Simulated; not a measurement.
## Single-point calculation of ScSi₂O₃

ScSi₂O₃ (R-3m, 6 atoms in the cell), computed with DFT, PBE, plane waves, PAW, no spin polarisation.

The structure was made by a generator, so it may or may not be a known phase. Figures and captions count atoms from 1; the log counts them from 0 in places.

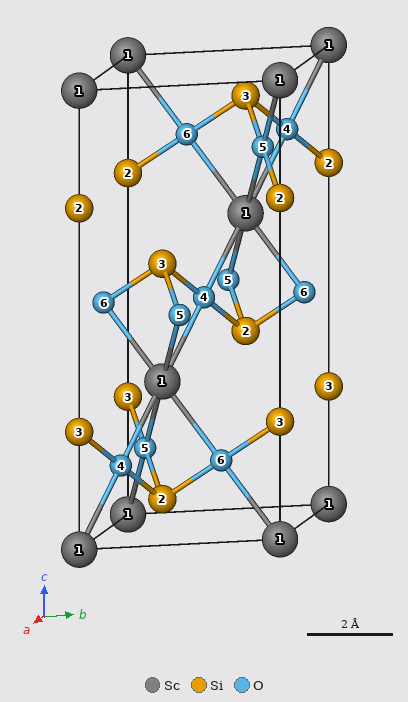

*The structure (ball-and-stick view of the cell 3 times as large as that of the calculation, set on its symmetry axes, seen slightly off an axis; atoms are numbered from 1 in the order of the input).*

## Results in brief

- outcome: converged
- space group (tolerance 0.01 Å): R-3m (166)
- electrons treated: 37
- free energy: −5113.0366 eV
- Fermi energy: 9.233 eV
- gap on the k-point mesh: none (metallic)
- pressure: −0.19 GPa
- largest force (length of the vector): 0.016 eV/Å
- hardware: 1 thread of Intel Xeon @ 2.50GHz (Skylake/Cascade Lake), 128 GiB of memory available, shared host
- wall time: 20 s
- peak memory: 0.53 GiB

Settings chosen away from the usual ones: scf.initial_density.chi_scale set to 0.1; basis.ecutwfc set to 350 eV (from 420). These settings are looser than, or depart from, a standard set-up, so the numbers are not reference values for this system. Warnings of the run: the cutoff is below the recommended one. The cell holds an odd number of electrons but the run has no spin polarisation, so it comes out as a metal.

## Input
```yaml
crystal:
  lattice:
    - [2.4876343215, 1.4362363451, 3.6891090852]
    - [-2.4876343215, 1.4362363451, 3.6891090852]
    - [0.0, -2.8724726903, 3.6891090852]
  atoms:
    - { symbol: Sc, position: [0.0, 0.0, 0.0] }
    - { symbol: Si, position: [0.7435610928, 0.7435610928, 0.7435610928] }
    - { symbol: Si, position: [0.2564389072, 0.2564389072, 0.2564389072] }
    - { symbol: O, position: [0.0, 0.5, 0.0] }
    - { symbol: O, position: [0.5, 0.0, 0.0] }
    - { symbol: O, position: [0.0, 0.0, 0.5] }
basis:
  ecutwfc: "350 eV"
kpoints:
  mp_grid: { grid: [12, 12, 12] }
hamiltonian:
  xc: pbe
scf:
  occupations: { method: gaussian, width: 0.1 }
  initial_density: { chi_scale: 0.1 }
output:
  forces: true
  eigenvalues: true
  stress: true
```

Launch command:
```bash
dft run input.yaml --threads 1 --pin off --max-ram 2560MiB --backend cpu --events-out ev --progress --plain --runs-dir out
```

## Output
```
Warning: basis.ecutwfc = 350 eV is below the records' recommended 420 eV, and the density's cutoff is lower with it unless basis.ecutrho_ratio is high enough to keep the records' density cutoff: compare with a run at a higher cutoff
Engine: dft, x86_64-unknown-linux-gnu
Pseudopotentials: kind: paw
Pseudopotential: Sc, paw, valence charge 11, recommended cutoff 420 eV (normal), Sc.paw
Pseudopotential: Si, paw, valence charge 4, recommended cutoff 420 eV (normal), Si.paw
Pseudopotential: O, paw, valence charge 6, recommended cutoff 420 eV (normal), O.paw
Functional definition: PBE
  parameter kappa = 0.804
  parameter beta = 0.06672455060314922
  exchange = pbe_x(kappa = kappa, mu = beta*pi^2/3)
  correlation = pbe_c(beta = beta)
Crystal: 6 atoms, lattice volume = 79.083 Å³
Basis set: ecut = 350 eV, 1193 PW (Γ), exchange–correlation on 60×60×60 points (8 copies of the dense FFT grid, shifted against one another)
Bands: 25, of which v1, the nominal top of the filled ones, is band 19 counted from 1 (18 counted from 0)
Symmetry: 12 space group operations
Space group: R-3m (ITA 166), of the structure as read, at distance tolerance 4.3e-5 Å
k-points: 189 of 1728
Non-local potential: Sc, projectors of the file, l = 0: 3, l = 1: 2, l = 2: 3, l = 3: 1
Non-local potential: Si, projectors of the file, l = 0: 2, l = 1: 2, l = 2: 2
Non-local potential: O, projectors of the file, l = 0: 2, l = 1: 2, l = 2: 1
PAW form: soft (Blöchl's): semilocal exchange-correlation on the pseudo side does not see the compensation charge
PAW one-centre angular grid: Sc, 590 points (default); XC on 64 Gauss nodes
PAW one-centre angular grid: Si, 110 points (default); XC on 64 Gauss nodes
PAW one-centre angular grid: O, 110 points (default); XC on 64 Gauss nodes
Initial density: superposition of atomic densities (chi_scale 0.1, normalization cell, long waves kept (reshape's long-wave potential 0.00 eV rms))
Initial wavefunctions: pseudopotential atomic-orbital guess
Functional: x = pbe(κ = 0.804, μ = 0.2195149727645171), c = pbe(β = 0.06672455060314922)
SCF iter   1: F=—  HF=-5114.431632 eV  |F-HF|=—  |Δ(HF+E_count)|=         —  Δρ=8.38e-2  dr2=8.68e0  ethr=3.10e-3  ⟨swp⟩=5.4  Hψ=22727  notcnv=0
preconditioner: auto → Kerker (q_TF=auto, 2.404 Å⁻¹)  [metal: Δε(μ)=0.009 eV  Ē_g=10.083 eV  σ=0.100 eV  W_gap=0.05  n_scr=14 (ndim 8)  ℏωp=22.5 eV  f_vac=0.006  D(μ)=3.72/eV (n_scr^D=26)]
SCF iter   2: F=—  HF=-5113.542696 eV  |F-HF|=—  |Δ(HF+E_count)|=   8.89e-1  Δρ=4.44e-2  dr2=2.65e0  ethr=3.10e-3  ⟨swp⟩=3.0  Hψ=10650  notcnv=0  defer=248
SCF iter   3: F=—  HF=-5113.111863 eV  |F-HF|=—  |Δ(HF+E_count)|=   4.31e-1  Δρ=1.38e-2  dr2=3.45e-1  ethr=3.10e-3  ⟨swp⟩=2.8  Hψ=7115  notcnv=0  defer=248
SCF iter   4: F=—  HF=-5113.037325 eV  |F-HF|=—  |Δ(HF+E_count)|=   7.45e-2  Δρ=4.31e-3  dr2=3.50e-2  ethr=9.33e-4  ⟨swp⟩=2.4  Hψ=6705  notcnv=0  defer=255
SCF iter   5: F=—  HF=-5113.034911 eV  |F-HF|=—  |Δ(HF+E_count)|=   2.41e-3  Δρ=1.47e-3  dr2=2.36e-3  ethr=9.45e-5  ⟨swp⟩=2.4  Hψ=8041  notcnv=0  defer=286
SCF iter   6: F=—  HF=-5113.035991 eV  |F-HF|=—  |Δ(HF+E_count)|=   1.08e-3  Δρ=5.71e-4  dr2=3.99e-4  ethr=6.38e-6  ⟨swp⟩=2.1  Hψ=6134  notcnv=0  defer=286
SCF iter   7: F=—  HF=-5113.036385 eV  |F-HF|=—  |Δ(HF+E_count)|=   3.93e-4  Δρ=2.68e-4  dr2=9.71e-5  ethr=1.08e-6  ⟨swp⟩=2.0  Hψ=6592  notcnv=0  defer=286
SCF iter   8: F=—  HF=-5113.036545 eV  |F-HF|=—  |Δ(HF+E_count)|=   1.60e-4  Δρ=6.73e-5  dr2=4.91e-6  ethr=2.62e-7  ⟨swp⟩=2.1  Hψ=6565  notcnv=0  defer=286
SCF iter   9: F=—  HF=-5113.036552 eV  |F-HF|=—  |Δ(HF+E_count)|=   7.17e-6  Δρ=2.15e-5  dr2=6.43e-7  ethr=1.33e-8  ⟨swp⟩=2.4  Hψ=7274  notcnv=0  defer=286
SCF iter  10: F=-5113.036553 eV  HF=-5113.036553 eV  |F-HF|=3.01e-9  |Δ(HF+E_count)|=   3.81e-7  Δρ=4.91e-6  dr2=2.14e-8  ethr=2.70e-10  ⟨swp⟩=11.6  Hψ=23806  notcnv=0
SCF 1 converged in 10 iterations: F = -5113.036553 eV  dr2 = 2.14e-8
  greatest PAW one-centre occupation: 0.998 electrons in one spin orbital (limit 2), on the Sc atom at site 0 (counted from 0), in its partial waves of l = 0
```

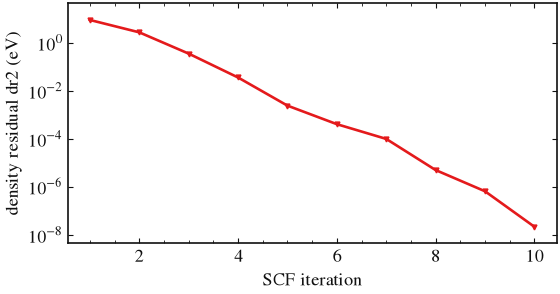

*Convergence of the self-consistent field: density residual dr2 against the SCF iteration.*

The residual falls at every step.

```
SCF converged after 10 iterations
Free energy (F): -5113.036553 eV
Harris-Foulkes:  -5113.036553 eV  (|F-HF|=3.01e-9)
Internal energy: -5113.024912 eV  (E = F + TS)
E sigma→0 (E₀):  -5113.030732 eV
Entropy (-TS):   -0.011640 eV (-1.940 meV/atom)
Fermi energy:    9.233157 eV
--- Per-component energies (eV) ---
  E_band       = -206.159370
  E_kinetic    = 883.284412
  E_local      = -2410.762596  (includes V_loc(G=0)·N_el)
  E_nonlocal   = 271.887830
  E_hartree    = 893.801075
  E_xc         = -439.635229
  E_vxc        = -510.091663  (∫ρ·V_xc dr)
  E_paw        = -2454.973698  (= ΣΔE_a)
  E_vpaw       = -228.088406  (= ΣTr[D̂ρ^β])
  E_aug_tail   = 0.009880  (compensation charges beyond the density's cutoff)
  E_ewald      = -1856.636585
  E_smearing   = -0.011640  (= −TS)
  E_closure    = 0.000000  (closes the sum)
  Σ components = -5113.036553   (vs F -5113.036553, Δ=0.00e0)
--- Forces (eV/Å), atoms counted from 1 ---
  atom   1  Sc    -0.00000000     0.00000000    -0.00000000
  atom   2  Si     0.00000000    -0.00000000     0.01603514
  atom   3  Si     0.00000000     0.00000000    -0.01603514
  atom   4  O      0.00000000     0.00000000     0.00000000
  atom   5  O     -0.00000000    -0.00000000     0.00000000
  atom   6  O      0.00000000     0.00000000     0.00000000
  max |Σ_I F_I| component: 3.70e-17 eV/Å
--- Stress (GPa, compression-positive) ---
       -0.216287       0.000000       0.000000
        0.000000      -0.216287      -0.000000
        0.000000      -0.000000      -0.127473
  P = ⅓ Tr σ = -0.1867 GPa (-1.867 kbar)
--- Band table (eV; the first three rows and the last of 189) ---
  k-point 0: bands = ["-41.6074", "-20.3071", "-20.2289", "-20.2289", "-13.4114", "-11.3482", "-11.3482", "-3.3979", "0.7679", "0.7679", "1.9652", "2.8621", "2.8621", "2.9023", "5.2791", "5.2791", "6.0989", "7.9855", "7.9855", "9.1907", "10.4539", "10.8141", "10.8141", "12.6107", "12.6107"]
  k-point 1: bands = ["-41.6073", "-20.3091", "-20.2303", "-20.2289", "-13.3832", "-11.3821", "-11.3489", "-3.3292", "0.7155", "0.7782", "1.9371", "2.6417", "2.8858", "3.1967", "5.1444", "5.2532", "6.0376", "7.7352", "8.0745", "9.4935", "10.4933", "10.8274", "10.8704", "12.5493", "12.5527"]
  k-point 2: bands = ["-41.6072", "-20.3148", "-20.2338", "-20.2289", "-13.3022", "-11.4789", "-11.3512", "-3.1366", "0.5568", "0.7995", "1.8640", "2.4694", "2.9521", "3.5572", "4.7950", "5.1531", "5.8812", "7.3006", "8.3290", "10.0624", "10.5459", "10.8610", "10.9847", "12.3795", "12.4502"]
  k-point 188: bands = ["-41.6063", "-20.4023", "-20.2500", "-20.2500", "-13.0338", "-11.2277", "-11.2277", "-3.8817", "0.0715", "0.4246", "0.4246", "2.5469", "2.5469", "4.7437", "4.7437", "6.1491", "6.6645", "6.9514", "9.9407", "9.9407", "11.7278", "12.6655", "12.6655", "12.6923", "12.8093"]
```
